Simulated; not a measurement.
**Zn26MoSe27 (charge +1): single-point calculation (part 1 of 2)**

System: Zn26MoSe27 (defect cell, 54 atoms in the cell, total charge +1).
Method: DFT PBE, scalar-relativistic, plane waves, PAW, spin-polarised.

The structure derives from an entry of the Crystallography Open Database.

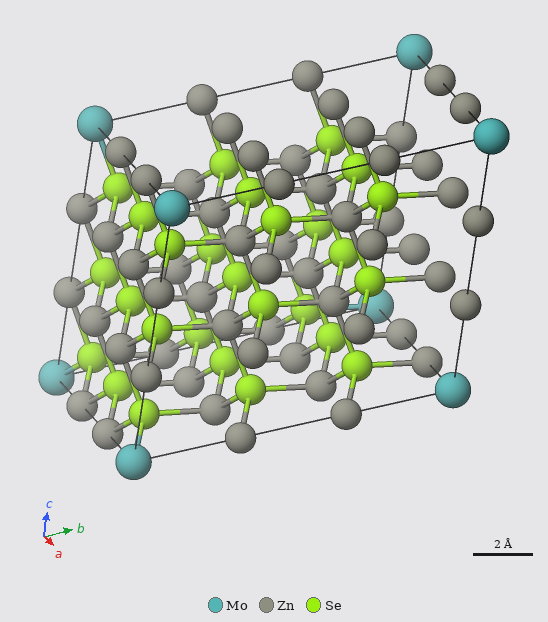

**Figure 1.** The structure (ball-and-stick view of the cell of the calculation, seen slightly off an axis). An atom can appear more than once, as a periodic image. Near neighbours in the periodic cell (some may lie outside the picture): Mo has 4 Se at 2.44 Å; Zn has 4 Se at 2.44 to 2.48 Å; Se has 1 Mo at 2.44 Å and 3 Zn at 2.48 Å; Se has 4 Zn at 2.44 to 2.46 Å.

### Input file
```yaml
crystal:
  lattice:
    - [0.0, 8.5014, 8.5014]
    - [8.5014, 0.0, 8.5014]
    - [8.5014, 8.5014, 0.0]
  atoms:
    - { symbol: Mo, position: [-0.0002813055, 0.0003401829, -0.000345605], spin: 0.17 }
    - { symbol: Zn, position: [-0.0006556185, -0.0004883046, 0.3351813099] }
    - { symbol: Zn, position: [-0.0006095295, -0.0004829142, 0.6653940412] }
    - { symbol: Zn, position: [-0.0005901402, 0.3353864943, -0.0007487075] }
    - { symbol: Zn, position: [-0.0011198876, 0.3338733018, 0.3333278004] }
    - { symbol: Zn, position: [-0.000537275, 0.3354804907, 0.6653746738] }
    - { symbol: Zn, position: [-0.0006249634, 0.6659603357, -0.0006678537] }
    - { symbol: Zn, position: [-0.0007329674, 0.6659437379, 0.3352797774] }
    - { symbol: Zn, position: [-0.0002601234, 0.6668125004, 0.6665754374] }
    - { symbol: Zn, position: [0.3350841624, -0.0003708033, -0.0006968408] }
    - { symbol: Zn, position: [0.3335933321, -0.0008310151, 0.3333213256] }
    - { symbol: Zn, position: [0.3353158631, -0.0004706842, 0.6655463248] }
    - { symbol: Zn, position: [0.333527385, 0.3338353775, -0.0011768675] }
    - { symbol: Zn, position: [0.3335710743, 0.3338998292, 0.3333366426] }
    - { symbol: Zn, position: [0.3332611906, 0.3335348619, 0.6664415545] }
    - { symbol: Zn, position: [0.3349567847, 0.6660212837, -0.0006295334] }
    - { symbol: Zn, position: [0.333419722, 0.6667281585, 0.3331141025] }
    - { symbol: Zn, position: [0.3332929152, 0.6667721783, 0.6664246296] }
    - { symbol: Zn, position: [0.6656625716, -0.0003283189, -0.0006422394] }
    - { symbol: Zn, position: [0.6654915186, -0.0004527619, 0.335432784] }
    - { symbol: Zn, position: [0.6665980739, -5.46329e-05, 0.6666301924] }
    - { symbol: Zn, position: [0.6656150012, 0.3355202126, -0.000743482] }
    - { symbol: Zn, position: [0.6665375591, 0.3335499911, 0.3331234331] }
    - { symbol: Zn, position: [0.6665773687, 0.3334555495, 0.6664926796] }
    - { symbol: Zn, position: [0.6666526987, 0.6668934665, -0.0004195198] }
    - { symbol: Zn, position: [0.6665572421, 0.666731535, 0.3331032843] }
    - { symbol: Zn, position: [0.6666050084, 0.6668227862, 0.6666159154] }
    - { symbol: Se, position: [0.0825844153, 0.0829530486, 0.0825689465], spin: 0.2 }
    - { symbol: Se, position: [0.0829440372, 0.0832390491, 0.4166147605] }
    - { symbol: Se, position: [0.0827009947, 0.0830081842, 0.7511592258], spin: 0.2 }
    - { symbol: Se, position: [0.0829185401, 0.4171691374, 0.0827441208] }
    - { symbol: Se, position: [0.0829313717, 0.4172078217, 0.4165699936] }
    - { symbol: Se, position: [0.0834214176, 0.4166800532, 0.7497207432] }
    - { symbol: Se, position: [0.0825147886, 0.7519469334, 0.0826258692], spin: 0.2 }
    - { symbol: Se, position: [0.0834928106, 0.7500483295, 0.4163967923] }
    - { symbol: Se, position: [0.0834415637, 0.7500586194, 0.7497543089] }
    - { symbol: Se, position: [0.4168106484, 0.0832506904, 0.0827529721] }
    - { symbol: Se, position: [0.416715273, 0.0832634175, 0.4167425568] }
    - { symbol: Se, position: [0.4164407438, 0.083658144, 0.7497539462] }
    - { symbol: Se, position: [0.416800444, 0.4172067458, 0.0827597832] }
    - { symbol: Se, position: [0.4166682709, 0.416855385, 0.4165484502] }
    - { symbol: Se, position: [0.4166993739, 0.416891798, 0.7495142332] }
    - { symbol: Se, position: [0.4164928875, 0.750118236, 0.0832737158] }
    - { symbol: Se, position: [0.4166777018, 0.7499099748, 0.4165432443] }
    - { symbol: Se, position: [0.4164451774, 0.7501057421, 0.7497983944] }
    - { symbol: Se, position: [0.7513033796, 0.0830443883, 0.0827414142], spin: 0.2 }
    - { symbol: Se, position: [0.7498337149, 0.0836344406, 0.4164390709] }
    - { symbol: Se, position: [0.7498905817, 0.0836025609, 0.7498082625] }
    - { symbol: Se, position: [0.7498523298, 0.4167631931, 0.0832843485] }
    - { symbol: Se, position: [0.7496432118, 0.4168602445, 0.4165867534] }
    - { symbol: Se, position: [0.7499229279, 0.4166944357, 0.7497552703] }
    - { symbol: Se, position: [0.7498493056, 0.7501428324, 0.0832773621] }
    - { symbol: Se, position: [0.7497830231, 0.7501013184, 0.416434119] }
    - { symbol: Se, position: [0.7499289248, 0.7501471598, 0.7497680471] }
magnetization:
  spin_polarized: true
total_charge: 1
basis:
  ecutwfc: 420
  fft_grid_basis: typed
kpoints:
  mp_grid: { grid: [1, 1, 1] }
hamiltonian:
  xc: pbe
  pseudopotentials: { kind: paw }
scf:
  occupations: { method: gaussian, width: 0.05 }
output:
  forces: true
  stress: false
  eigenvalues: true
  bader: true
  write_density: true
  volumetric_format: npy
  populations: true
```

Machine: 8 threads of Arm Neoverse V2, 24 GiB of memory available, shared host.

Launched with:
```bash
dft run input.yaml --threads 8 --pin off --max-ram 16384MiB --backend cpu --events-out ev --progress --plain --runs-dir out
```

### The program's output
```
Engine: dft, aarch64-unknown-linux-gnu
Pseudopotentials: kind: paw
Pseudopotential: Mo, paw, valence charge 14, recommended cutoff 420 eV (normal), Mo.paw
Pseudopotential: Zn, paw, valence charge 12, recommended cutoff 420 eV (normal), Zn.paw
Pseudopotential: Se, paw, valence charge 16, recommended cutoff 420 eV (normal), Se.paw
Functional definition: PBE
  parameter kappa = 0.804
  parameter beta = 0.06672455060314922
  exchange = pbe_x(kappa = kappa, mu = beta*pi^2/3)
  correlation = pbe_c(beta = beta)
Crystal: 54 atoms, lattice volume = 1228.857 Å³
Basis set: ecut = 420 eV, 23973 PW (Γ), exchange–correlation on 162×162×162 points (8 copies of the dense FFT grid, shifted against one another)
Bands: 455, of which v1, the nominal top of the filled ones, is band 379 counted from 1 (378 counted from 0)
Symmetry: 1 space group operations
Space group: P1 (ITA 1), of the structure as read, at distance tolerance 1.1e-4 Å
Magnetic group: BNS 1.1 (UNI 1), of the structure as read, at distance tolerance 1.1e-4 Å
k-points: 1
Non-local potential: Mo, projectors of the file, l = 0: 3, l = 1: 2, l = 2: 2, l = 3: 1
Non-local potential: Zn, projectors of the file, l = 0: 2, l = 1: 2, l = 2: 3, l = 3: 1
Non-local potential: Se, projectors of the file, l = 0: 2, l = 1: 2, l = 2: 3, l = 3: 1
PAW form: soft (Blöchl's): semilocal exchange-correlation on the pseudo side does not see the compensation charge
PAW one-centre angular grid: Mo, 590 points (default); XC on 64 Gauss nodes
PAW one-centre angular grid: Zn, 590 points (default); XC on 64 Gauss nodes
PAW one-centre angular grid: Se, 590 points (default); XC on 64 Gauss nodes
Initial density: superposition of atomic densities (chi_scale 0.1, normalization cell, long waves kept (reshape's long-wave potential 0.17 eV rms))
Starting moments: Σ|m| = 0.97 μB on 5 of 54 sites
Initial wavefunctions: pseudopotential atomic-orbital guess
Functional: x = pbe(κ = 0.804, μ = 0.2195149727645171), c = pbe(β = 0.06672455060314922)
SCF iter   1: F=—  HF=-238961.170421 eV  |F-HF|=—  |Δ(HF+E_count)|=         —  Δρ=3.15e-2 (↑3.04e-2 ↓3.15e-2)  dr2=3.65e1  dr2_m=5.15e-1  M=2.071 μB ∫|m|=2.144 μB  β_m=0.30  ethr=3.10e-3  ⟨swp⟩=5.5  Hψ=3104  notcnv=0  defer=23
Mixer restart at iter 1: flushing history
preconditioner: auto → Kerker (q_TF=auto, 2.517 Å⁻¹)  [metal: Δε(μ)=0.006 eV  Ē_g=11.869 eV  σ=0.050 eV  W_gap=0.07  n_scr=330 (ndim 8)  ℏωp=23.2 eV  f_vac=0.056  D(μ)=22.61/eV (n_scr^D=136)]
spin=Collinear: Kerker preconditioning applied to the charge; magnetization (m = ρ↑ − ρ↓) channel mixes plain (no charge-response kernel on spin).
SCF iter   2: F=—  HF=-238955.182858 eV  |F-HF|=—  |Δ(HF+E_count)|=    5.99e0  Δρ=1.87e-2 (↑1.76e-2 ↓1.87e-2)  dr2=1.68e1  dr2_m=3.11e-1  M=2.111 μB ∫|m|=2.230 μB  β_m=0.46  ethr=3.10e-3  ⟨swp⟩=2.0  Hψ=1492  notcnv=0  defer=132
SCF iter   3: F=—  HF=-238952.228971 eV  |F-HF|=—  |Δ(HF+E_count)|=    2.95e0  Δρ=7.66e-3 (↑7.18e-3 ↓7.66e-3)  dr2=5.22e0  dr2_m=6.20e-2  M=2.184 μB ∫|m|=2.400 μB  β_m=0.54  ethr=2.22e-3  ⟨swp⟩=2.0  Hψ=999  notcnv=0  defer=136
SCF iter   4: F=—  HF=-238951.835273 eV  |F-HF|=—  |Δ(HF+E_count)|=   3.94e-1  Δρ=6.47e-3 (↑3.24e-3 ↓6.47e-3)  dr2=8.36e-1  dr2_m=1.37e-1  M=1.191 μB ∫|m|=1.484 μB  β_m=0.77  ethr=6.90e-4  ⟨swp⟩=2.0  Hψ=1309  notcnv=0  defer=142
SCF iter   5: F=—  HF=-238952.169971 eV  |F-HF|=—  |Δ(HF+E_count)|=   3.35e-1  Δρ=2.38e-3 (↑1.57e-3 ↓2.38e-3)  dr2=2.73e-1  dr2_m=1.41e-2  M=1.000 μB ∫|m|=1.205 μB  β_m=0.89  ethr=1.10e-4  ⟨swp⟩=3.0  Hψ=1820  notcnv=0  defer=142
SCF iter   6: F=—  HF=-238952.222146 eV  |F-HF|=—  |Δ(HF+E_count)|=   5.22e-2  Δρ=8.68e-4 (↑6.30e-4 ↓8.68e-4)  dr2=6.49e-2  dr2_m=1.37e-3  M=1.000 μB ∫|m|=1.145 μB  β_m=0.94  ethr=3.60e-5  ⟨swp⟩=2.0  Hψ=1678  notcnv=0  defer=142
SCF iter   7: F=—  HF=-238952.255486 eV  |F-HF|=—  |Δ(HF+E_count)|=   3.33e-2  Δρ=9.96e-4 (↑5.87e-4 ↓9.96e-4)  dr2=5.16e-2  dr2_m=2.23e-3  M=1.000 μB ∫|m|=1.141 μB  β_m=0.80  ethr=8.57e-6  ⟨swp⟩=2.0  Hψ=1739  notcnv=0  defer=142
SCF iter   8: F=—  HF=-238952.252112 eV  |F-HF|=—  |Δ(HF+E_count)|=   3.37e-3  Δρ=7.68e-4 (↑3.35e-4 ↓7.68e-4)  dr2=2.88e-2  dr2_m=1.89e-3  M=1.000 μB ∫|m|=1.141 μB  β_m=0.79  ethr=6.82e-6  ⟨swp⟩=2.0  Hψ=1666  notcnv=0  defer=142
SCF iter   9: F=—  HF=-238952.253125 eV  |F-HF|=—  |Δ(HF+E_count)|=   1.01e-3  Δρ=4.62e-4 (↑2.49e-4 ↓4.62e-4)  dr2=1.17e-2  dr2_m=8.82e-4  M=1.000 μB ∫|m|=1.145 μB  β_m=0.73  ethr=3.80e-6  ⟨swp⟩=2.0  Hψ=1336  notcnv=0  defer=143
SCF iter  10: F=—  HF=-238952.252530 eV  |F-HF|=—  |Δ(HF+E_count)|=   5.94e-4  Δρ=2.85e-4 (↑1.75e-4 ↓2.85e-4)  dr2=6.11e-3  dr2_m=3.50e-4  M=1.000 μB ∫|m|=1.149 μB  β_m=0.86  ethr=1.55e-6  ⟨swp⟩=1.5  Hψ=1037  notcnv=0  defer=143
SCF iter  11: F=—  HF=-238952.250737 eV  |F-HF|=—  |Δ(HF+E_count)|=   1.79e-3  Δρ=1.54e-4 (↑1.54e-4 ↓9.86e-5)  dr2=1.25e-3  dr2_m=5.84e-5  M=1.000 μB ∫|m|=1.158 μB  β_m=0.85  ethr=8.07e-7  ⟨swp⟩=2.0  Hψ=1532  notcnv=0  defer=143
SCF iter  12: F=—  HF=-238952.251394 eV  |F-HF|=—  |Δ(HF+E_count)|=   6.56e-4  Δρ=7.29e-5 (↑7.29e-5 ↓6.50e-5)  dr2=5.57e-4  dr2_m=2.57e-6  M=1.000 μB ∫|m|=1.156 μB  β_m=0.93  ethr=1.65e-7  ⟨swp⟩=2.0  Hψ=1668  notcnv=0  defer=143
SCF iter  13: F=—  HF=-238952.251589 eV  |F-HF|=—  |Δ(HF+E_count)|=   1.96e-4  Δρ=7.36e-5 (↑7.32e-5 ↓7.36e-5)  dr2=2.66e-4  dr2_m=7.08e-7  M=1.000 μB ∫|m|=1.156 μB  β_m=0.73  ethr=7.35e-8  ⟨swp⟩=2.0  Hψ=1666  notcnv=0  defer=143
SCF iter  14: F=—  HF=-238952.251500 eV  |F-HF|=—  |Δ(HF+E_count)|=   8.96e-5  Δρ=2.45e-5 (↑1.95e-5 ↓2.45e-5)  dr2=3.42e-5  dr2_m=1.06e-6  M=1.000 μB ∫|m|=1.156 μB  β_m=0.82  ethr=3.51e-8  ⟨swp⟩=2.0  Hψ=1736  notcnv=0  defer=143
SCF iter  15: F=—  HF=-238952.252159 eV  |F-HF|=—  |Δ(HF+E_count)|=   6.59e-4  Δρ=1.72e-5 (↑8.96e-6 ↓1.72e-5)  dr2=1.44e-5  dr2_m=7.38e-7  M=1.000 μB ∫|m|=1.156 μB  β_m=0.91  ethr=4.51e-9  ⟨swp⟩=2.0  Hψ=1668  notcnv=0  defer=143
SCF iter  16: F=—  HF=-238952.252163 eV  |F-HF|=—  |Δ(HF+E_count)|=   4.20e-6  Δρ=1.77e-5 (↑5.21e-6 ↓1.77e-5)  dr2=7.01e-6  dr2_m=8.83e-7  M=1.000 μB ∫|m|=1.156 μB  β_m=0.96  ethr=1.91e-9  ⟨swp⟩=2.0  Hψ=1668  notcnv=0  defer=143
SCF iter  17: F=—  HF=-238952.252165 eV  |F-HF|=—  |Δ(HF+E_count)|=   2.25e-6  Δρ=1.88e-5 (↑5.53e-6 ↓1.88e-5)  dr2=4.44e-6  dr2_m=9.73e-7  M=1.000 μB ∫|m|=1.156 μB  β_m=0.98  ethr=9.26e-10  ⟨swp⟩=2.5  Hψ=1910  notcnv=0  defer=143
SCF iter  18: F=—  HF=-238952.252168 eV  |F-HF|=—  |Δ(HF+E_count)|=   3.14e-6  Δρ=2.17e-5 (↑6.89e-6 ↓2.17e-5)  dr2=5.30e-6  dr2_m=1.28e-6  M=1.000 μB ∫|m|=1.156 μB  β_m=0.99  ethr=5.87e-10  ⟨swp⟩=2.5  Hψ=1911  notcnv=0  defer=143
SCF iter  19: F=—  HF=-238952.252170 eV  |F-HF|=—  |Δ(HF+E_count)|=   2.11e-6  Δρ=2.28e-5 (↑4.35e-6 ↓2.28e-5)  dr2=4.82e-6  dr2_m=1.53e-6  M=1.000 μB ∫|m|=1.156 μB  β_m=0.99  ethr=5.87e-10  ⟨swp⟩=2.5  Hψ=1910  notcnv=0  defer=143
SCF iter  20: F=—  HF=-238952.252173 eV  |F-HF|=—  |Δ(HF+E_count)|=   2.38e-6  Δρ=2.44e-5 (↑2.82e-6 ↓2.44e-5)  dr2=5.18e-6  dr2_m=1.80e-6  M=1.000 μB ∫|m|=1.156 μB  β_m=1.00  ethr=5.87e-10  ⟨swp⟩=2.5  Hψ=1910  notcnv=0  defer=143
SCF iter  21: F=-238952.252181 eV  HF=-238952.252180 eV  |F-HF|=3.89e-7  |Δ(HF+E_count)|=   7.88e-6  Δρ=1.74e-5 (↑6.32e-6 ↓1.74e-5)  dr2=1.86e-6  dr2_m=1.31e-6  M=1.000 μB ∫|m|=1.156 μB  β_m=0.80  ethr=5.87e-10  ⟨swp⟩=3.0  Hψ=2289  notcnv=0  defer=143
SCF iter  22: F=-238952.252180 eV  HF=-238952.252180 eV  |F-HF|=3.28e-7  |Δ(HF+E_count)|=   3.78e-7  Δρ=2.38e-5 (↑5.05e-6 ↓2.38e-5)  dr2=3.98e-6  dr2_m=1.83e-6  M=1.000 μB ∫|m|=1.156 μB  β_m=0.38  ethr=2.45e-10  ⟨swp⟩=2.0  Hψ=1668  notcnv=0  defer=143
SCF iter  23: F=-238952.252194 eV  HF=-238952.252191 eV  |F-HF|=2.59e-6  |Δ(HF+E_count)|=   1.12e-5  Δρ=2.12e-5 (↑4.74e-6 ↓2.12e-5)  dr2=1.97e-6  dr2_m=1.79e-6  M=1.000 μB ∫|m|=1.156 μB  β_m=0.73  ethr=2.45e-10  ⟨swp⟩=3.0  Hψ=2426  notcnv=0  defer=143
SCF iter  24: F=-238952.252229 eV  HF=-238952.252225 eV  |F-HF|=4.52e-6  |Δ(HF+E_count)|=   3.36e-5  Δρ=3.10e-5 (↑6.41e-6 ↓3.10e-5)  dr2=4.46e-6  dr2_m=3.77e-6  M=1.000 μB ∫|m|=1.156 μB  ethr=2.45e-10  ⟨swp⟩=10.0  Hψ=5799  notcnv=0
Mixer restart at iter 24: flushing history
iteration 24: the SCF's residuals had fallen too slowly under its mixing. It goes on by minimising its free energy, and can end on another state than longer mixing would; under `scf.algorithm: density_mixing` no SCF does so, but by `scf.convergence.dm_fallback`
SCF iter  25: F=—  HF=-238952.252268 eV  |F-HF|=—  |Δ(HF+E_count)|=   4.31e-5  Δρ=2.22e-5 (↑2.22e-5 ↓1.06e-5)  dr2=8.16e-6  dr2_m=9.21e-7  M=1.000 μB ∫|m|=1.156 μB  ethr=2.45e-10  ⟨swp⟩=5.5  Hψ=5882  notcnv=0
SCF iter  26: F=—  HF=-238952.255428 eV  |F-HF|=—  |Δ(HF+E_count)|=   3.16e-3  Δρ=5.30e-5 (↑3.42e-5 ↓5.30e-5)  dr2=7.04e-5  dr2_m=7.04e-6  M=1.000 μB ∫|m|=1.185 μB  ethr=2.45e-10  ⟨swp⟩=6.0  Hψ=5081  notcnv=0
SCF iter  27: F=—  HF=-238952.255417 eV  |F-HF|=—  |Δ(HF+E_count)|=   1.11e-5  Δρ=1.69e-5 (↑1.06e-5 ↓1.69e-5)  dr2=1.02e-5  dr2_m=1.12e-6  M=1.000 μB ∫|m|=1.186 μB  ethr=2.45e-10  ⟨swp⟩=3.0  Hψ=3940  notcnv=0
SCF iter  28: F=—  HF=-238952.255419 eV  |F-HF|=—  |Δ(HF+E_count)|=   2.14e-6  Δρ=5.00e-6 (↑5.00e-6 ↓4.06e-6)  dr2=9.78e-7  dr2_m=7.08e-8  M=1.000 μB ∫|m|=1.187 μB  ethr=2.45e-10  ⟨swp⟩=3.0  Hψ=3444  notcnv=0
SCF iter  29: F=—  HF=-238952.255419 eV  |F-HF|=—  |Δ(HF+E_count)|=   4.39e-7  Δρ=2.19e-6 (↑1.20e-6 ↓2.19e-6)  dr2=2.11e-7  dr2_m=1.74e-8  M=1.000 μB ∫|m|=1.187 μB  ethr=1.29e-10  ⟨swp⟩=2.0  Hψ=2899  notcnv=0
SCF iter  30: F=—  HF=-238952.255419 eV  |F-HF|=—  |Δ(HF+E_count)|=   5.21e-8  Δρ=6.99e-7 (↑5.66e-7 ↓6.99e-7)  dr2=3.56e-8  dr2_m=1.07e-9  M=1.000 μB ∫|m|=1.187 μB  ethr=1.32e-11  ⟨swp⟩=2.5  Hψ=3462  notcnv=0
SCF iter  31: F=-238952.255419 eV  HF=-238952.255419 eV  |F-HF|=2.53e-9  |Δ(HF+E_count)|=   7.33e-9  Δρ=3.29e-7 (↑1.33e-7 ↓3.29e-7)  dr2=2.83e-9  dr2_m=2.76e-10  M=1.000 μB ∫|m|=1.187 μB  ethr=4.71e-12  ⟨swp⟩=1.5  Hψ=2587  notcnv=0
SCF iter  32: F=-238952.255419 eV  HF=-238952.255419 eV  |F-HF|=2.33e-9  |Δ(HF+E_count)|=  2.91e-11  Δρ=3.29e-7 (↑1.33e-7 ↓3.29e-7)  dr2=2.82e-9  dr2_m=2.77e-10  M=1.000 μB ∫|m|=1.187 μB  ethr=1.00e-12  ⟨swp⟩=2.0  Hψ=2902  notcnv=0
SCF 1 converged in 32 iterations: F = -238952.255419 eV  dr2 = 2.82e-9
  greatest PAW one-centre occupation: 1.000 electrons in one spin orbital (limit 2), on the Se atom at site 45 (counted from 0), in its partial waves of l = 2
```

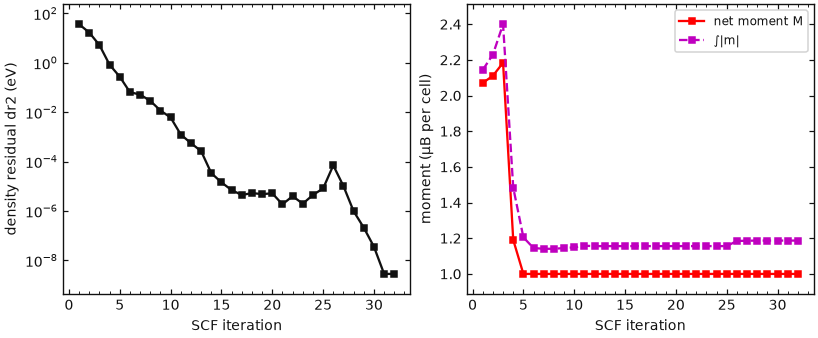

**Figure 2.** Convergence of the self-consistent field: density residual dr2 and magnetic moment against the SCF iteration. The residual falls unevenly and jumps up by a factor of two or more 3 times on the way down. The net moment goes from 2.1 to 1.0 μB per cell.

```
at 2 of the mixer's solves, the last at iteration 23, it left a direction of its history that read negative out of its fit and stepped the other way along it
SCF converged after 32 iterations
Magnetization: 1.0000 μB (379.0000 up, 378.0000 down)
Absolute magnetization: 1.1882 μB (∫|ρ↑−ρ↓|, with the PAW one-centre terms)
Spin contamination: 0.0073 ħ² per cell (⟨S²⟩ above its minimum at these occupations)
Per-site moments (μB) at R_I (Å): [(0.5879680775047532, 1.005827497669459), (0.0013063093847631017, 1.007334874939677), (0.0012978602532466258, 1.007409416042528), (0.008098923222723764, 1.0074225351263801), (-4.11237642848117e-5, 1.0092441510997994), (0.0013096523007276296, 1.0075070588696653), (0.008104918078308937, 1.0074500805065876), (0.0013082022192459379, 1.0072393271012257), (0.0003725151636210102, 1.0115684439126134), (0.0013220093692352913, 1.007479167062309), (-4.1253507761248615e-5, 1.0093336045523753), (0.008014323031701066, 1.007511543780871), (-4.1610921091407915e-5, 1.0095354471844307), (-4.1240434766530135e-5, 1.0093560579428154), (2.539340307329511e-5, 1.0116853095431884), (0.0013189844409064368, 1.007544646143068), (6.481503951883186e-5, 1.0116879637620342), (2.540804263206366e-5, 1.0117320000719685), (0.0013165269528798965, 1.0076955922691093), (0.008016539066952892, 1.0074024110192892), (0.000365869969323502, 1.0115169241006163), (0.00130777421444195, 1.0075480313835539), (2.5349924023895492e-5, 1.0116823404542452), (6.482283680051851e-5, 1.0117145365344704), (0.0003737990132465229, 1.0115743820291536), (2.5340011629539814e-5, 1.0116292570568146), (0.00036601452805351114, 1.01152586095809), (-0.0017959037033556515, 1.005827497669459), (-0.002060562470093994, 1.007334874939677), (-0.0018763332970848556, 1.0062406390365197), (-0.00141061739799706, 1.0074225351263801), (-0.00205829707335369, 1.0072393271012257), (0.0023233547809470754, 1.010362576972797), (-0.001796890599224705, 1.0058279940765855), (0.0033115216235930947, 1.0101339260429023), (0.0023229062101866936, 1.0101818256706994), (-0.00205749380155658, 1.007479167062309), (-0.0014203233993200217, 1.0074024110192892), (0.002287132401419446, 1.0101902500667557), (-0.0020582611070653137, 1.007544646143068), (-3.895899310072091e-6, 1.0093560579428154), (-4.164300651164986e-6, 1.0095354471844307), (0.003317111835655243, 1.0103820237573107), (-3.850371707628604e-6, 1.0093336045523753), (0.002291923471907084, 1.0100368538064997), (-0.0018562681945792435, 1.0059177271084467), (0.0022986675930465614, 1.0100907774260595), (0.0032623854124702507, 1.0103519581952891), (0.002330636147983975, 1.0103762034415773), (-4.549309172582728e-6, 1.0092441510997994), (0.0032621914757477214, 1.0103507949054038), (0.002333864389288858, 1.0104424291883942), (0.002293690244486792, 1.0101324043353925), (-0.0001733160811194227, 1.0115169241006163)]
Free energy (F): -238952.255419 eV
Harris-Foulkes:  -238952.255419 eV  (|F-HF|=2.33e-9)
Internal energy: -238952.247599 eV  (E = F + TS)
E sigma→0 (E₀):  -238952.251509 eV
Entropy (-TS):   -0.007820 eV (-0.145 meV/atom)
Fermi energy:    7.996936 eV
```

The run behind this (54 atoms in its input) needed 5.2 min of wall time on 8 threads of Arm Neoverse V2. The machine was shared, so the time is rough. The program was a development build.
